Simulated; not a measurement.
# Formation energy of O_i in Na₂MoO₄

An O interstitial, placed in a void with 8 neighbours (O_i) in Na₂MoO₄ (Fd3̄m), in a supercell of 56 atoms. The total energies were computed with r²SCAN, at geometries from PBEsol. Formation energies are given with chemical potentials of the pure elements. For O this is the O-rich limit, where the defect costs the least; other conditions shift all charge states alike. Each straight piece belongs to one charge state, whose charge is the slope; dots mark the transition levels.

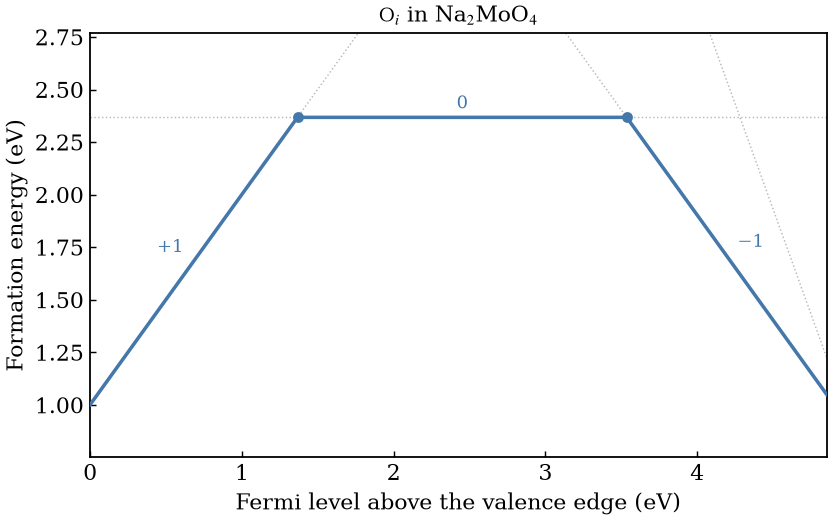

As the Fermi level rises through the gap, the lowest state goes +1 → 0 → −1. The transition levels are ε(+1/0) = 1.37 eV and ε(0/−1) = 3.54 eV, counted from the valence edge. ε(−1/−2) lies less than 0.2 eV outside the gap, too little to rule it out inside.

Charge states from +1 to −2 were run. Only this site was run; in some charge states another one may be lower. The corrections for finite cell size reach 0.83 eV. The gap is 4.85 eV in r²SCAN, as a rule still less than the measured one.

Measured cost of this study's runs, whether or not they are used above, all on 4 threads of Intel Xeon 6975P-C (Granite Rapids), shared host:

| run | level | formula | atoms | charge | k-mesh | cutoff | wall time |
| --- | --- | --- | --- | --- | --- | --- | --- |
| SCF | r2SCAN | Na16Mo8O33 | 57 | -2 | 1×1×1 | 500 eV | 22 s |
| SCF | r2SCAN, spin-polarised | Na16Mo8O33 | 57 | -2 | 1×1×1 | 500 eV | 2.6 min |
| SCF | r2SCAN, spin-polarised | Na16Mo8O33 | 57 | -1 | 1×1×1 | 500 eV | 52 s |
| SCF | r2SCAN | Na16Mo8O33 | 57 | 0 | 1×1×1 | 500 eV | 20 s |
| SCF | r2SCAN, spin-polarised | Na16Mo8O33 | 57 | 0 | 1×1×1 | 500 eV | 56 s |
| SCF | r2SCAN, spin-polarised | Na16Mo8O33 | 57 | +1 | 1×1×1 | 500 eV | 63 s |
| SCF | r2SCAN | Na2MoO4 | 56 | 0 | 1×1×1 | 500 eV | 12 s |
| SCF and bands | r2SCAN | Na2MoO4 | 14 | 0 | 5×5×5 | 500 eV | 11 s |
| place-levels (post-processing) | r2SCAN | Na16Mo8O33 | 57 | 0 | – | – | 0.38 s |

Each time is that of one step. Some steps read the files of earlier runs, which need not all be listed here.
